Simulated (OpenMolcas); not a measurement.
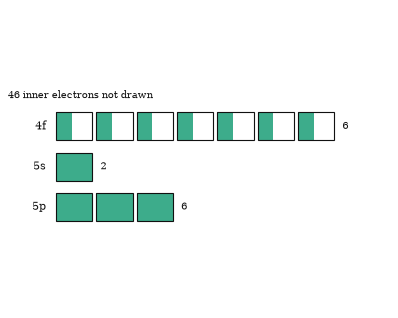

The outer shells of the leading configuration of the lowest level: a box for each of the 2l + 1 orbitals, shaded by the share of the shell that is filled, with the electron count at the right.

# Run report: Eu³⁺, multiconfigurational calculation (part 1 of 2)

Eu³⁺, among 6 point charges of −0.5 e at 2.88 Å, trigonal prism (D3h), axial distortion 0.94, whose field is part of the energies. Computed at this level: state-averaged CASSCF, active space 6 electrons in the shell 4f, basis ANO-RCC-VTZP, DKH2 scalar Hamiltonian, spin-orbit coupling by RASSI with atomic mean-field integrals (OpenMolcas).

### Output (extracts)
```
--- SEWARD ---
Basis set label: EU.ANO-RCC...8S7P5D3F2G1H.

      Electronic valence basis set:
      ------------------
      Associated Effective Charge  63.000000 au
      Associated Actual Charge     63.000000 au
      Nuclear Model: Point charge

      Shell  nPrim  nBasis  Cartesian Spherical Contaminant
         s      25       8        X
         p      22       7        X
         d      15       5                 X
         f      11       3                 X
         g       4       2                 X
         h       2       1                 X
                  Relativistic Douglas-Kroll-Hess integrals:
                    - DKH order of Hamiltonian: 2
                    - DKH order of Properties : 0
                  Atomic mean-field integrals
--- RASSCF ---
Wave function specifications:
      -----------------------------

      Number of closed shell electrons          54
      Number of electrons in active shells       6
      Max number of holes in RAS1 space          0
      Max nr of electrons in RAS3 space          0
      Number of inactive orbitals               27
      Number of active orbitals                  7
      Number of secondary orbitals              70
      Spin quantum number                      3.0
      State symmetry                             1
Orbital specifications:
      -----------------------

      Symmetry species                           1
                                                 a
      Frozen orbitals                            0
      Inactive orbitals                         27
      Active orbitals                            7
      RAS1 orbitals                              0
      RAS2 orbitals                              7
      RAS3 orbitals                              0
      Secondary orbitals                        70
      Deleted orbitals                           0
      Number of basis functions                104
      Number of CSFs                             7
      Number of root(s) required                 7
      Iter CI   SX   CI       RASSCF       Energy    max ROT     max BLB   max BLB  Level Ln srch  Step   QN
          iter iter root      energy       change     param      element    value   shift minimum  type update
 Nr of preliminary CI iterations:   1
      Total energies have been shifted. Add               -10000.00 au
        1   1   11    0  -835.02042425    0.00E+00  -8.39E-02   27  43 1 -2.98E-01*  0.00   0.00    SX    NO
        2   1   12    0  -835.11522856   -9.48E-02* -6.90E-02   24  37 1  1.78E-01*  0.40   0.00    SX    NO
        3   1   11    0  -835.15383175   -3.86E-02*  5.08E-02   18  46 1 -1.26E-01*  0.08   0.00    SX    NO
        4   1   11    0  -835.16381977   -9.99E-03* -4.34E-02   24  37 1  9.81E-02*  0.32   0.00    SX    NO
        5   1   11    0  -835.17365970   -9.84E-03* -1.68E-02   16  41 1  7.46E-02*  0.13   0.57    LS   YES
        6   1   10    0  -835.18663198   -1.30E-02* -1.45E-03   16  41 1  9.20E-03*  0.20   1.10    QN   YES
        7   1    7    0  -835.18675051   -1.19E-04* -5.02E-05   23  56 1  2.85E-04*  0.21   1.02    QN   YES
        8   1    6    0  -835.18675064   -1.32E-07* -1.54E-05   26  47 1 -4.43E-05   0.21   1.05    QN   YES
        9   1    5    0  -835.18675064   -4.92E-09  -6.71E-06   25  51 1  1.56E-05   0.21   1.13    QN   YES
      Convergence after  9 iterations
       10   1    5    0  -835.18675064   -4.29E-10  -6.71E-06   26  47 1 -3.25E-06   0.21   1.13    QN   YES
      Natural orbitals and occupation numbers for root  1
      sym 1:   1.000000   1.000000   1.000000   0.000000   1.000000   1.000000   1.000000
      Natural orbitals and occupation numbers for root  2
      sym 1:   1.000000   1.000000   0.000000   1.000000   1.000000   1.000000   1.000000
      Natural orbitals and occupation numbers for root  3
      sym 1:   1.000000   1.000000   1.000000   1.000000  -0.000000   1.000000   1.000000
::    RASSCF root number  1 Total energy: -10835.18732817
::    RASSCF root number  2 Total energy: -10835.18724375
::    RASSCF root number  3 Total energy: -10835.18724375
::    RASSCF root number  4 Total energy: -10835.18684976
::    RASSCF root number  5 Total energy: -10835.18684976
::    RASSCF root number  6 Total energy: -10835.18587480
::    RASSCF root number  7 Total energy: -10835.18586452
--- RASSCF ---
Wave function specifications:
      -----------------------------

      Number of closed shell electrons          54
      Number of electrons in active shells       6
      Max number of holes in RAS1 space          0
      Max nr of electrons in RAS3 space          0
      Number of inactive orbitals               27
      Number of active orbitals                  7
      Number of secondary orbitals              70
      Spin quantum number                      2.0
      State symmetry                             1
Orbital specifications:
      -----------------------

      Symmetry species                           1
                                                 a
      Frozen orbitals                            0
      Inactive orbitals                         27
      Active orbitals                            7
      RAS1 orbitals                              0
      RAS2 orbitals                              7
      RAS3 orbitals                              0
      Secondary orbitals                        70
      Deleted orbitals                           0
      Number of basis functions                104
      Number of CSFs                           140
      Number of root(s) required               140
      Iter CI   SX   CI       RASSCF       Energy    max ROT     max BLB   max BLB  Level Ln srch  Step   QN
          iter iter root      energy       change     param      element    value   shift minimum  type update
 Nr of preliminary CI iterations:   1
        1   1    0    0-10834.96387378    0.00E+00   0.00E+00   28  62 1 -1.79E-02*  0.00   0.00    SX    NO
      Natural orbitals and occupation numbers for root  1
      sym 1:   0.952278   0.819213   0.818072   0.820093   0.818072   0.820093   0.952180
      Natural orbitals and occupation numbers for root  2
      sym 1:   0.909316   0.819838   0.771858   0.782296   0.883507   0.908451   0.924733
      Natural orbitals and occupation numbers for root  3
      sym 1:   0.924822   0.909179   0.819949   0.908449   0.771796   0.782296   0.883509
::    RASSCF root number  1 Total energy: -10835.07658195
::    RASSCF root number  2 Total energy: -10835.07646500
::    RASSCF root number  3 Total energy: -10835.07646500
::    RASSCF root number  4 Total energy: -10835.07623070
::    RASSCF root number  5 Total energy: -10835.07623070
::    RASSCF root number  6 Total energy: -10835.06068529
::    RASSCF root number  7 Total energy: -10835.06068529
::    RASSCF root number  8 Total energy: -10835.06052240
::    RASSCF root number  9 Total energy: -10835.06052240
::    RASSCF root number 10 Total energy: -10835.06051530
::    RASSCF root number 11 Total energy: -10835.06050641
::    RASSCF root number 12 Total energy: -10835.06050641
::    RASSCF root number 13 Total energy: -10835.06048233
::    RASSCF root number 14 Total energy: -10835.06048233
::    RASSCF root number 15 Total energy: -10835.06045169
::    RASSCF root number 16 Total energy: -10835.06044835
::    RASSCF root number 17 Total energy: -10835.06043798
::    RASSCF root number 18 Total energy: -10835.06043796
::    RASSCF root number 19 Total energy: -10835.06042111
::    RASSCF root number 20 Total energy: -10835.06042111
::    RASSCF root number 21 Total energy: -10835.06041100
::    RASSCF root number 22 Total energy: -10835.06041100
::    RASSCF root number 23 Total energy: -10835.05494899
::    RASSCF root number 24 Total energy: -10835.05492489
::    RASSCF root number 25 Total energy: -10835.05492489
::    RASSCF root number 26 Total energy: -10835.05484233
::    RASSCF root number 27 Total energy: -10835.05484233
::    RASSCF root number 28 Total energy: -10835.05466290
::    RASSCF root number 29 Total energy: -10835.05466070
::    RASSCF root number 30 Total energy: -10835.05429241
--- RASSCF ---
Wave function specifications:
      -----------------------------

      Number of closed shell electrons          54
      Number of electrons in active shells       6
      Max number of holes in RAS1 space          0
      Max nr of electrons in RAS3 space          0
      Number of inactive orbitals               27
      Number of active orbitals                  7
      Number of secondary orbitals              70
      Spin quantum number                      1.0
      State symmetry                             1
Orbital specifications:
      -----------------------

      Symmetry species                           1
                                                 a
      Frozen orbitals                            0
      Inactive orbitals                         27
      Active orbitals                            7
      RAS1 orbitals                              0
      RAS2 orbitals                              7
      RAS3 orbitals                              0
      Secondary orbitals                        70
      Deleted orbitals                           0
      Number of basis functions                104
      Number of CSFs                           588
      Number of root(s) required               162
      Iter CI   SX   CI       RASSCF       Energy    max ROT     max BLB   max BLB  Level Ln srch  Step   QN
          iter iter root      energy       change     param      element    value   shift minimum  type update
 Nr of preliminary CI iterations:   1
        1   1    0    0-10834.95635865    0.00E+00   0.00E+00   28  62 1 -1.95E-02*  0.00   0.00    SX    NO
      Natural orbitals and occupation numbers for root  1
      sym 1:   0.869162   0.857065   0.850014   0.848426   0.850014   0.857065   0.868254
      Natural orbitals and occupation numbers for root  2
      sym 1:   0.861652   0.859844   0.851140   0.852487   0.861323   0.857403   0.856151
      Natural orbitals and occupation numbers for root  3
      sym 1:   0.861526   0.860090   0.851158   0.861323   0.852487   0.857265   0.856152
::    RASSCF root number  1 Total energy: -10834.98318515
::    RASSCF root number  2 Total energy: -10834.98318386
::    RASSCF root number  3 Total energy: -10834.98318386
::    RASSCF root number  4 Total energy: -10834.97823240
::    RASSCF root number  5 Total energy: -10834.97823240
::    RASSCF root number  6 Total energy: -10834.97809710
::    RASSCF root number  7 Total energy: -10834.97809710
::    RASSCF root number  8 Total energy: -10834.97797577
::    RASSCF root number  9 Total energy: -10834.97797577
::    RASSCF root number 10 Total energy: -10834.97786358
::    RASSCF root number 11 Total energy: -10834.97786358
::    RASSCF root number 12 Total energy: -10834.97775904
::    RASSCF root number 13 Total energy: -10834.97775904
::    RASSCF root number 14 Total energy: -10834.97766259
::    RASSCF root number 15 Total energy: -10834.97766255
::    RASSCF root number 16 Total energy: -10834.97757567
::    RASSCF root number 17 Total energy: -10834.97757567
::    RASSCF root number 18 Total energy: -10834.97750041
::    RASSCF root number 19 Total energy: -10834.97750041
::    RASSCF root number 20 Total energy: -10834.97744175
::    RASSCF root number 21 Total energy: -10834.97743600
::    RASSCF root number 22 Total energy: -10834.97739323
::    RASSCF root number 23 Total energy: -10834.97739323
::    RASSCF root number 24 Total energy: -10834.97736522
::    RASSCF root number 25 Total energy: -10834.97736522
::    RASSCF root number 26 Total energy: -10834.97735575
::    RASSCF root number 27 Total energy: -10834.97349798
::    RASSCF root number 28 Total energy: -10834.97349798
::    RASSCF root number 29 Total energy: -10834.97339968
::    RASSCF root number 30 Total energy: -10834.97339968
```

(Continued in part 2.) Outcome of the run: converged.

Run time: the OpenMolcas run behind this took 82 s (wall time) on one thread (processor not recorded).
